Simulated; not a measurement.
## Ti9H: single-point calculation

The run: single-point calculation of Ti9H (slab, 10 atoms in the cell). Method and program: DFT, PBE, plane waves, PAW, PAW set soft_1, no spin polarisation.

The structure derives from a Materials Project entry. Figures and captions count atoms from 1; the log counts them from 0 in places.

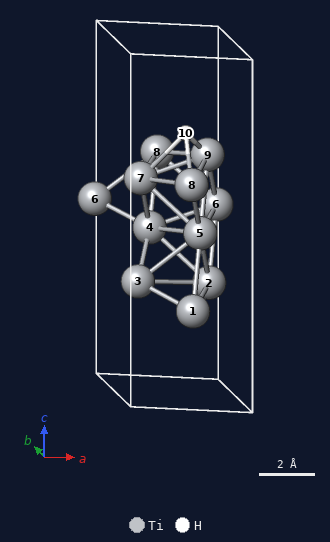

The input geometry (ball-and-stick view of the cell of the calculation, with the vacuum cut short, seen slightly off an axis; atoms are numbered from 1 in the order of the input). An atom can appear more than once, as a periodic image.

## Input
```yaml
crystal:
  lattice:
    - [4.5793473381, 0.0, 0.0]
    - [-2.289673669, 4.8731803173, 0.0]
    - [0.0, 0.0, 20.8008028311]
  atoms:
    - { symbol: Ti, position: [0.5259511637, 0.0519023274, 0.19230027] }
    - { symbol: Ti, position: [0.8311413964, 0.6622827928, 0.2107665519] }
    - { symbol: Ti, position: [0.1363316291, 0.2726632583, 0.229232834] }
    - { symbol: Ti, position: [0.3570925601, 0.7141851202, 0.3030979621] }
    - { symbol: Ti, position: [0.6640847992, 0.3281368264, 0.3193552711] }
    - { symbol: Ti, position: [0.9697449144, 0.9393324533, 0.3378269322] }
    - { symbol: Ti, position: [0.1905287611, 0.3816414126, 0.4115069858] }
    - { symbol: Ti, position: [0.5011079414, 0.0025593214, 0.4254608482] }
    - { symbol: Ti, position: [0.8026484359, 0.605537828, 0.4471367238] }
    - { symbol: H, position: [1.5526484359, 1.355537828, 0.4992186321] }
kpoints:
  mp_grid: { grid: [7, 6, 1] }
hamiltonian:
  xc: pbe
  pseudopotentials: { kind: paw, paw: { folder: soft_1 } }
scf:
  occupations: { method: gaussian, width: 0.1 }
  n_extra_bands: 2
  initial_density: { chi_scale: 0.0 }
output:
  forces: true
  eigenvalues: true
efield:
  axis: 3
  dipole_correction: true
  ramp_width: 0.04
```

Command:
```bash
dft run input.yaml --threads 4 --pin off --max-ram 12288MiB --backend cpu --events-out ev --progress --plain --runs-dir out
```

## Log
```
scf.n_extra_bands = 2 over 55 filled bands (N_el = 109.0): the run solves 57 bands
Engine: dft, aarch64-unknown-linux-gnu
Pseudopotentials: kind: paw
Pseudopotential: Ti, paw, valence charge 12, recommended cutoff 420 eV (normal), [file]
Pseudopotential: H, paw, valence charge 1, recommended cutoff 420 eV (normal), [file]
Functional definition: PBE
  parameter kappa = 0.804
  parameter beta = 0.06672455060314922
  exchange = pbe_x(kappa = kappa, mu = beta*pi^2/3)
  correlation = pbe_c(beta = beta)
Crystal: 10 atoms, lattice volume = 464.190 Å³
Basis set: ecut = 420 eV, 9023 PW (Γ), exchange–correlation on 64×72×288 points (8 copies of the dense FFT grid, shifted against one another)
Bands: 57, of which v1, the nominal top of the filled ones, is band 55 counted from 1 (54 counted from 0)
Symmetry: 1 space group operations
Space group: P1 (ITA 1), of the structure as read, at distance tolerance 7.7e-5 Å
k-points: 22 of 42 (time reversal used)
Non-local potential: Ti, projectors of the file, l = 0: 3, l = 1: 2, l = 2: 3, l = 3: 1
Non-local potential: H, projectors of the file, l = 0: 2, l = 1: 1
PAW form: soft (Blöchl's): semilocal exchange-correlation on the pseudo side does not see the compensation charge
PAW one-centre angular grid: Ti, 590 points (default); XC on 64 Gauss nodes
PAW one-centre angular grid: H, 110 points (default); XC on 64 Gauss nodes
Initial density: superposition of atomic densities (chi_scale 0, normalization cell)
Initial wavefunctions: pseudopotential atomic-orbital guess
Functional: x = pbe(κ = 0.804, μ = 0.2195149727645171), c = pbe(β = 0.06672455060314922)
SCF iter   1: F=—  HF=-22516.891581 eV  |F-HF|=—  |Δ(HF+E_count)|=         —  Δρ=5.73e-2  dr2=1.07e2  ethr=3.10e-3  p=-0.001 e·Å  D=-2.58e-4 V/Å  ΔV_dip=0.01 eV  dr2_dipole=3.01e0  V_vac-E_F(+/−)=7.99/7.99 eV  ⟨swp⟩=10.1  Hψ=6882  notcnv=0
efield: sawtooth ramp at fractional position 0.8258 (placed from the atoms, in the widest stretch of the axis that holds none; the zero of the levels goes with the place), width 0.0400; the density the first Hamiltonian is built on has a dipole p = -0.001 e·Å; the dipole correction subtracts the counter field D = -2.58e-4 V/Å, which shifts the + side's vacuum level by +0.01 eV against the − side's; the planar-averaged density in the ramp window peaks in size at 1.6e-6 e/Å³
preconditioner: auto → LDOS  [metal: Δε(μ)=0.005 eV  Ē_g=2.235 eV  σ=0.100 eV  W_gap=0.03  n_scr=80 (ndim 8)  ℏωp=10.5 eV  f_vac=0.548  D(μ)=12.25/eV (n_scr^D=80)  β→1.0]
SCF iter   2: F=—  HF=-22517.362555 eV  |F-HF|=—  |Δ(HF+E_count)|=   4.71e-1  Δρ=7.22e-2  dr2=2.22e2  ethr=3.10e-3  p=-0.338 e·Å  D=-1.32e-1 V/Å  ΔV_dip=2.74 eV  dr2_dipole=4.50e1  V_vac-E_F(+/−)=2.70/-0.04 eV  ⟨swp⟩=7.1  Hψ=5505  notcnv=0  recentre
SCF iter   3: F=—  HF=-22508.836556 eV  |F-HF|=—  |Δ(HF+E_count)|=    8.53e0  Δρ=2.03e-2  dr2=1.08e1  ethr=3.10e-3  p=-0.094 e·Å  D=-3.65e-2 V/Å  ΔV_dip=0.76 eV  dr2_dipole=2.78e-1  V_vac-E_F(+/−)=5.87/5.12 eV  ⟨swp⟩=8.3  Hψ=5053  notcnv=0
SCF iter   4: F=—  HF=-22507.979922 eV  |F-HF|=—  |Δ(HF+E_count)|=   8.57e-1  Δρ=5.72e-3  dr2=5.69e-1  ethr=3.10e-3  p=-0.027 e·Å  D=-1.07e-2 V/Å  ΔV_dip=0.22 eV  dr2_dipole=1.30e-1  V_vac-E_F(+/−)=4.65/4.43 eV  ⟨swp⟩=4.0  Hψ=2289  notcnv=0
SCF iter   5: F=—  HF=-22507.976523 eV  |F-HF|=—  |Δ(HF+E_count)|=   3.40e-3  Δρ=3.72e-3  dr2=1.91e-1  ethr=5.22e-4  p=-0.014 e·Å  D=-5.35e-3 V/Å  ΔV_dip=0.11 eV  dr2_dipole=3.05e-2  V_vac-E_F(+/−)=4.16/4.05 eV  ⟨swp⟩=5.8  Hψ=2307  notcnv=0  defer=2
SCF iter   6: F=—  HF=-22507.969230 eV  |F-HF|=—  |Δ(HF+E_count)|=   7.29e-3  Δρ=1.18e-3  dr2=1.24e-2  ethr=1.75e-4  p=-0.006 e·Å  D=-2.42e-3 V/Å  ΔV_dip=0.05 eV  dr2_dipole=2.65e-3  V_vac-E_F(+/−)=4.15/4.10 eV  ⟨swp⟩=2.2  Hψ=1832  notcnv=0
SCF iter   7: F=—  HF=-22507.970909 eV  |F-HF|=—  |Δ(HF+E_count)|=   1.68e-3  Δρ=6.49e-4  dr2=6.03e-3  ethr=1.14e-5  p=-0.009 e·Å  D=-3.57e-3 V/Å  ΔV_dip=0.07 eV  dr2_dipole=5.55e-4  V_vac-E_F(+/−)=4.17/4.10 eV  ⟨swp⟩=3.8  Hψ=1787  notcnv=0
SCF iter   8: F=—  HF=-22507.971066 eV  |F-HF|=—  |Δ(HF+E_count)|=   1.57e-4  Δρ=2.49e-4  dr2=1.23e-3  ethr=5.53e-6  p=-0.011 e·Å  D=-4.21e-3 V/Å  ΔV_dip=0.09 eV  dr2_dipole=5.05e-5  V_vac-E_F(+/−)=4.16/4.07 eV  ⟨swp⟩=2.3  Hψ=1578  notcnv=0
SCF iter   9: F=—  HF=-22507.971001 eV  |F-HF|=—  |Δ(HF+E_count)|=   6.50e-5  Δρ=6.90e-5  dr2=6.81e-5  ethr=1.13e-6  p=-0.013 e·Å  D=-5.01e-3 V/Å  ΔV_dip=0.10 eV  dr2_dipole=5.12e-7  V_vac-E_F(+/−)=4.14/4.04 eV  ⟨swp⟩=3.2  Hψ=1768  notcnv=0
SCF iter  10: F=—  HF=-22507.971264 eV  |F-HF|=—  |Δ(HF+E_count)|=   2.63e-4  Δρ=6.11e-5  dr2=4.94e-5  ethr=6.25e-8  p=-0.015 e·Å  D=-5.79e-3 V/Å  ΔV_dip=0.12 eV  dr2_dipole=2.35e-6  V_vac-E_F(+/−)=4.14/4.02 eV  ⟨swp⟩=5.1  Hψ=2337  notcnv=0
SCF iter  11: F=—  HF=-22507.971263 eV  |F-HF|=—  |Δ(HF+E_count)|=   5.05e-7  Δρ=1.56e-5  dr2=2.21e-6  ethr=4.54e-8  p=-0.015 e·Å  D=-6.02e-3 V/Å  ΔV_dip=0.13 eV  dr2_dipole=3.54e-7  V_vac-E_F(+/−)=4.14/4.02 eV  ⟨swp⟩=2.0  Hψ=1567  notcnv=0
SCF iter  12: F=—  HF=-22507.971264 eV  |F-HF|=—  |Δ(HF+E_count)|=   8.18e-7  Δρ=5.84e-6  dr2=2.45e-7  ethr=2.03e-9  p=-0.016 e·Å  D=-6.17e-3 V/Å  ΔV_dip=0.13 eV  dr2_dipole=1.11e-8  V_vac-E_F(+/−)=4.14/4.01 eV  ⟨swp⟩=5.5  Hψ=2981  notcnv=0
SCF iter  13: F=-22507.971264 eV  HF=-22507.971264 eV  |F-HF|=3.80e-8  |Δ(HF+E_count)|=   6.80e-8  Δρ=2.62e-6  dr2=5.59e-8  ethr=9.17e-11  p=-0.016 e·Å  D=-6.19e-3 V/Å  ΔV_dip=0.13 eV  dr2_dipole=6.54e-9  V_vac-E_F(+/−)=4.14/4.01 eV  ⟨swp⟩=18.1  Hψ=6493  notcnv=0
SCF 1 converged in 13 iterations: F = -22507.971264 eV  dr2 = 5.59e-8
  greatest PAW one-centre occupation: 0.999 electrons in one spin orbital (limit 2), on the Ti atom at site 4 (counted from 0), in its partial waves of l = 0
```

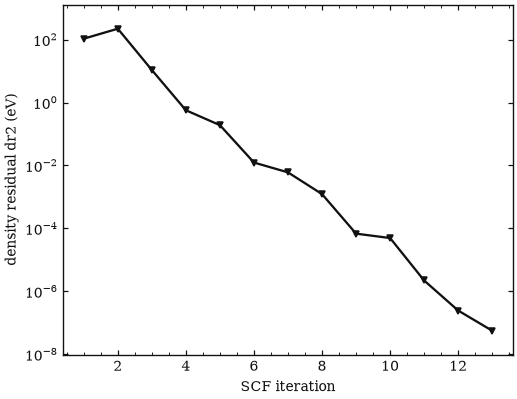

Convergence of the self-consistent field: density residual dr2 against the SCF iteration. The residual comes down, with one marked jump up, by a factor of about 2, at step 2.

```
SCF converged after 13 iterations
Free energy (F): -22507.971264 eV
Harris-Foulkes:  -22507.971264 eV  (|F-HF|=3.80e-8)
Internal energy: -22507.890706 eV  (E = F + TS)
E sigma→0 (E₀):  -22507.930985 eV
Entropy (-TS):   -0.080558 eV (-8.056 meV/atom)
Fermi energy:    1.893537 eV
Dipole field:    D = -0.006262 V/Å  (p = -0.016064 e·Å, saw-weighted, corrected)
Work function:   Φ+ = 4.1420 eV   Φ− = 4.0117 eV
Levels:          The Fermi level and band energies are counted from a zero that moves with the ramp; work functions are not
--- Per-component energies (eV) ---
  E_band       = -2651.397311
  E_kinetic    = 2539.191775
  E_local      = -84838.617856  (includes V_loc(G=0)·N_el)
  E_nonlocal   = 548.671341
  E_hartree    = 40990.226647
  E_xc         = -1048.332085
  E_vxc        = -1312.397927  (∫ρ·V_xc dr)
  E_paw        = -9381.735103  (= ΣΔE_a)
  E_vpaw       = -1568.352856  (= ΣTr[D̂ρ^β])
  E_aug_tail   = -0.001655  (compensation charges beyond the density's cutoff)
  E_efield     = 0.000050  (sawtooth field / dipole correction)
  E_vefield    = -0.347463  (∫n·V_field dr)
  E_ewald      = 28682.706181
  E_smearing   = -0.080558  (= −TS)
  E_closure    = -0.000000  (closes the sum)
  Σ components = -22507.971264   (vs F -22507.971264, Δ=0.00e0)
--- Forces (eV/Å), atoms counted from 1 ---
  atom   1  Ti     0.00706536     0.03860479     0.03032412
  atom   2  Ti     0.01641434    -0.26951559     0.45960502
  atom   3  Ti    -0.04739491     0.09571844    -0.16992386
  atom   4  Ti     0.02330158     0.14781622    -0.31331390
  atom   5  Ti    -0.04036056    -0.00154531    -0.06465210
  atom   6  Ti     0.02490733     0.04472346    -0.00444736
  atom   7  Ti     0.32123210    -0.04808715     0.56254016
  atom   8  Ti     0.02076497     0.47600514     0.42836960
  atom   9  Ti     0.16962710     0.89073873    -0.94341441
  atom  10  H     -0.49554706    -1.37446503     0.01493384
  max |Σ_I F_I| component: 2.11e-5 eV/Å
--- Band table (eV; the first three rows and the last of 22) ---
  k-point 0: bands = ["-55.0255", "-55.0124", "-54.9320", "-54.8307", "-54.7551", "-54.7037", "-54.6478", "-54.5815", "-54.5329", "-31.4383", "-31.3987", "-31.3660", "-31.3596", "-31.3425", "-31.3278", "-31.3140", "-31.2917", "-31.2825", "-31.2709", "-31.1968", "-31.1563", "-31.1420", "-31.1035", "-31.0615", "-31.0429", "-31.0058", "-30.9538", "-30.9485", "-30.8893", "-30.7977", "-30.7241", "-30.7079", "-30.6857", "-30.6538", "-30.6238", "-30.5864", "-3.7102", "-2.6542", "-1.3087", "-0.3150", "-0.0522", "0.3559", "0.3934", "0.6419", "0.7329", "0.7683", "0.8010", "0.9102", "1.0402", "1.1612", "1.2931", "1.3556", "1.8335", "1.8901", "1.9948", "2.2199", "2.2338"]
  k-point 1: bands = ["-55.0234", "-55.0112", "-54.9335", "-54.8310", "-54.7535", "-54.7047", "-54.6486", "-54.5886", "-54.5271", "-31.4338", "-31.4060", "-31.3935", "-31.3641", "-31.3492", "-31.3373", "-31.2826", "-31.2786", "-31.2668", "-31.2413", "-31.2028", "-31.1553", "-31.1428", "-31.1083", "-31.0523", "-31.0247", "-31.0184", "-30.9819", "-30.9484", "-30.8827", "-30.7941", "-30.7313", "-30.7136", "-30.6891", "-30.6560", "-30.6265", "-30.5913", "-3.5141", "-2.5188", "-1.2125", "-0.3117", "-0.2266", "0.2055", "0.2828", "0.4738", "0.5756", "0.7129", "0.8050", "0.9031", "0.9947", "1.1341", "1.1544", "1.3081", "1.8165", "1.8411", "1.9526", "2.1620", "2.2870"]
  k-point 2: bands = ["-55.0191", "-55.0088", "-54.9368", "-54.8315", "-54.7501", "-54.7070", "-54.6506", "-54.5996", "-54.5185", "-31.4480", "-31.4206", "-31.3955", "-31.3832", "-31.3537", "-31.3232", "-31.2599", "-31.2412", "-31.2389", "-31.2110", "-31.1962", "-31.1608", "-31.1337", "-31.1192", "-31.0726", "-31.0440", "-30.9980", "-30.9932", "-30.9529", "-30.8698", "-30.8023", "-30.7489", "-30.7200", "-30.6961", "-30.6606", "-30.6297", "-30.6015", "-2.9783", "-2.1996", "-1.0282", "-0.8660", "-0.1637", "-0.0834", "0.1458", "0.1799", "0.3366", "0.5689", "0.6422", "0.7471", "0.8792", "0.9974", "1.2099", "1.2817", "1.7000", "1.7230", "1.9414", "2.0095", "2.4052"]
  k-point 21: bands = ["-55.0175", "-55.0070", "-54.9283", "-54.7970", "-54.7482", "-54.7418", "-54.6337", "-54.5815", "-54.5684", "-31.4699", "-31.4368", "-31.4154", "-31.3915", "-31.3681", "-31.3432", "-31.3237", "-31.2944", "-31.2397", "-31.1958", "-31.1441", "-31.1216", "-31.0912", "-31.0827", "-31.0509", "-31.0001", "-30.9525", "-30.9346", "-30.8802", "-30.8571", "-30.8216", "-30.8059", "-30.7890", "-30.7446", "-30.7385", "-30.6113", "-30.5714", "-2.5256", "-1.8433", "-0.6805", "-0.5518", "-0.3610", "-0.3147", "0.1894", "0.3775", "0.5626", "0.7281", "0.9474", "1.1359", "1.1973", "1.2726", "1.3439", "1.4393", "1.6431", "1.7138", "1.8745", "2.0247", "2.1631"]
```

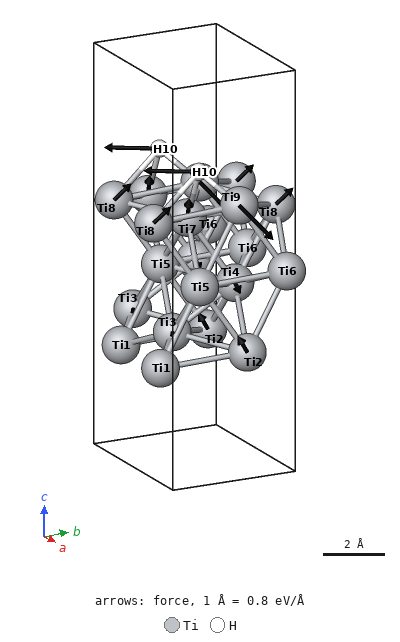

Forces on the atoms as black arrows (ball-and-stick view of the 2 × 1 repeat of the cell, with the vacuum cut short, seen slightly off an axis; atoms are numbered from 1 in the order of the input); the smallest are left out. The largest act on H10 (1.46 eV/Å); Ti9 (1.31 eV/Å); Ti7 (0.65 eV/Å); Ti8 (0.64 eV/Å), among others. The geometry is not a stationary point of this energy.

## Key numbers

- outcome: converged
- electrons treated: 109
- free energy: −22507.9713 eV
- Fermi energy: 1.894 eV
- gap on the k-point mesh: none (metallic)
- largest force (length of the vector): 1.461 eV/Å
- hardware: 4 threads of Arm Neoverse V1, 24 GiB of memory available, shared host
- wall time: 35 s (CPU time 2.3 min)
- peak memory: 1.1 GiB

## Remarks

Settings chosen away from the usual ones: scf.n_extra_bands set to 2; scf.initial_density.chi_scale set to 0.0; basis.ecutwfc removed.
